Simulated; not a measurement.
# Phonon branches of MoP

MoP (space group P6̄m2, No. 187), a = 3.199 Å and c = 3.175 Å. The plot shows phonons computed with PBE+D3(BJ) by linear response on a 3 × 3 × 4 mesh of wavevectors (a plane-wave cutoff of 420 eV and 15 × 15 × 12 k-points), at the computed lattice constants. Acoustic and optical branches have colours of their own. The density of states is smoothed a little.

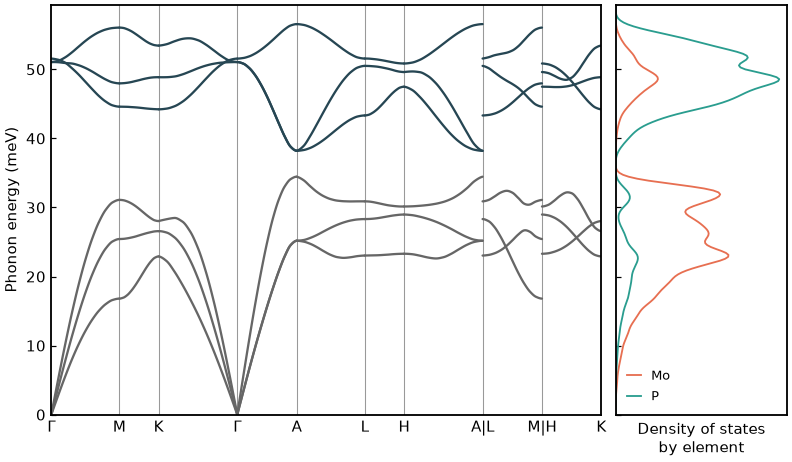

A gap from 34.5 to 38.2 meV parts the acoustic from the optical branches. Mo has most of the kinetic energy under the gap (about 85 %), P over it (about 85 %). Next to Γ, towards M, the slopes of the three acoustic branches are 3.7, 5.2 and 6.8 km/s; these are the speeds of sound in that direction. The zero-point energy comes to 55 meV per atom.

The run (DFPT phonons, PBE+D3(BJ), MoP, 2 atoms, k-mesh 15×15×12, cutoff 420 eV, q-mesh 3×3×4) took 3.7 min on 4 threads of Arm Neoverse V2, shared host.
